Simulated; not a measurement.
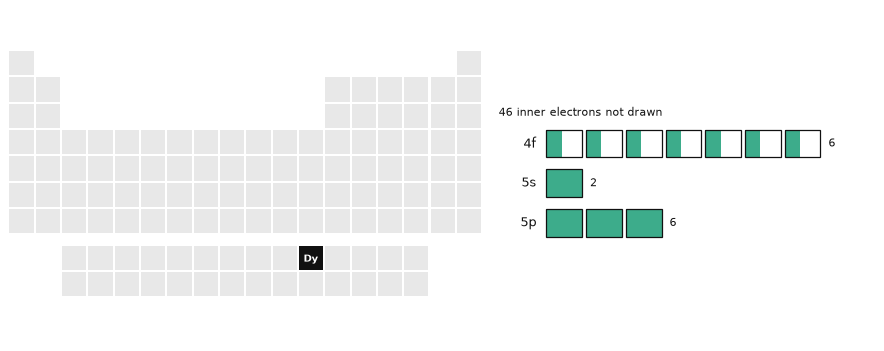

Fig. 1: Left, the place of dysprosium in the periodic table; right, the outer shells as the input fills them: a box for each of the 2l + 1 orbitals, shaded by the share of the shell that is filled, with the electron count at the right.

Atomic calculation, with input and output: Dy⁶⁺

System: Dy⁶⁺ (Z = 66, 60 electrons) in the configuration [Xe] 4f6 (high spin).
Method: scalar-relativistic Kohn-Sham, LDA (Slater exchange, Perdew-Wang correlation), spin-polarised, spherical densities, finite nucleus (the in-house radial solver).

## Key numbers

| quantity | value |
| --- | --- |
| outcome | converged |
| total energy | −12139.5421 hartree |
| kinetic energy | 13092.8645 hartree |
| electron–nucleus energy | −29487.6817 hartree |
| Hartree energy | 4506.6047 hartree |
| exchange–correlation energy | −251.329657 hartree |
| radius at density 0.001 e/bohr³ | 2.80 bohr |
| SCF iterations | 14 |
| hardware | 1 CPU thread, shared host |

## Input file
```
Z 66
configuration [Xe] 4f6
relativity scalar-relativistic
functional lda,pw
spin polarised
nucleus finite rms 5.2218 fm
c 137.035999084
```

Energies in input and log are in hartree, lengths in bohr (the nuclear radius in fm).

## Log
```
1s      1   1.0000       -1973.57891107
2s      1   1.0000        -331.95434155
2p      1   3.0000        -295.13099753
3s      1   1.0000         -77.07739343
3p      1   3.0000         -65.76974554
3d      1   5.0000         -51.16540767
4s      1   1.0000         -18.41081253
4p      1   3.0000         -14.65003340
4d      1   5.0000          -9.51878577
4f      1   6.0000          -3.85429986
5s      1   1.0000          -4.92452846
5p      1   3.0000          -3.87222595
1s      2   1.0000       -1973.57898624
2s      2   1.0000        -331.94939348
2p      2   3.0000        -295.12741067
3s      2   1.0000         -76.96323216
3p      2   3.0000         -65.65645269
3d      2   5.0000         -51.07694108
4s      2   1.0000         -18.18093276
4p      2   3.0000         -14.42507027
4d      2   5.0000          -9.30085777
4f      2   0.0000          -3.64970452
5s      2   1.0000          -4.83018170
5p      2   3.0000          -3.79966430
Etot -12139.542149402096
Ekin 13092.864528228829
Encl -29487.681683992498
Eh 4506.604663797991
Exc -251.32965743641876
err 6.7248263948783416e-09
it 14
```

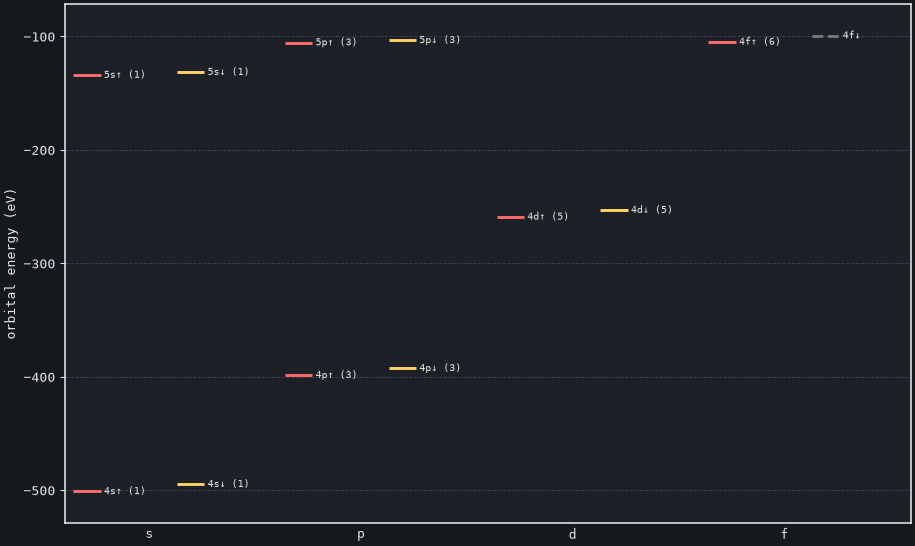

Fig. 2: The outer levels are drawn by angular momentum (occupations in brackets, up spins at the left of each column and down spins at the right, empty levels dashed). The highest occupied level is 5p down at −103.4 eV. The highest 7 occupied levels, from the top down, are 5p down (−103.4 eV), 4f up (−104.9 eV), 5p up (−105.4 eV), 5s down (−131.4 eV), 5s up (−134.0 eV), 4d down (−253.1 eV), 4d up (−259.0 eV). The lowest empty level drawn is 4f down at −99.3 eV. The largest exchange splitting (down less up) among the shells drawn in both spins is that of 4s, 6.26 eV. The open 4f shell lies under a filled one.

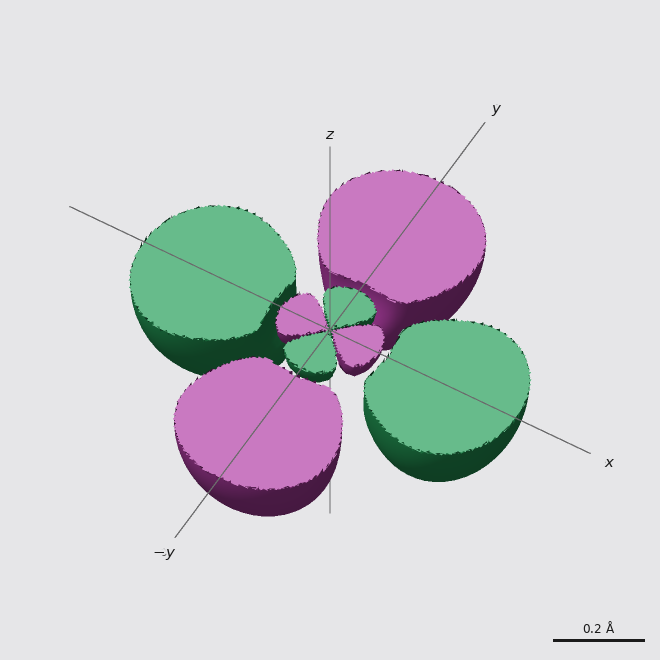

Fig. 3: The 4d(x²−y²) orbital of up spin. The surface of constant |ψ| that holds about 80 % of the electron is drawn, green where ψ is positive and pink where it is negative, with the half in front of the xy plane cut away and the cut face painted. The radial function comes from the spherical calculation and is multiplied by a real spherical harmonic; the overall sign is chosen so that the largest lobe of P(r) is positive; at the scalar-relativistic level it is the large component. It has two nodal planes at 45° to x and y and 1 radial node, at r = 0.255 bohr. The outermost maximum of P² lies at 0.530 bohr, ⟨r⟩ = 0.596 bohr, 90 % of the charge lies within 0.891 bohr, and the eigenvalue is −259.0 eV, with 5 electrons in the shell for this spin.

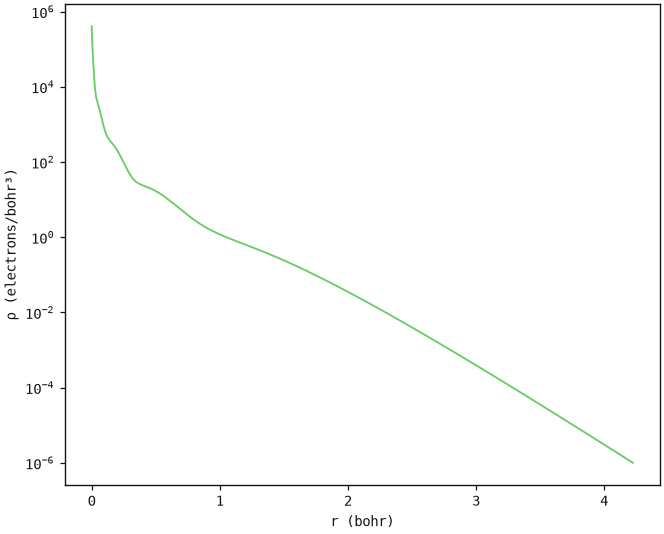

Fig. 4: The electron density ρ(r) on a logarithmic scale. The density falls from 410000 electrons/bohr³ at the inner end (r = 0.00076 bohr) to 0.001 at r = 2.80 bohr, a common measure of the size of an atom or ion. The steps in the slope mark the shells; the radial density has its minima at 0.028, 0.12 and 0.35 bohr.

Cost: the run behind this needed 0.24 s of wall time on one thread (processor not recorded).
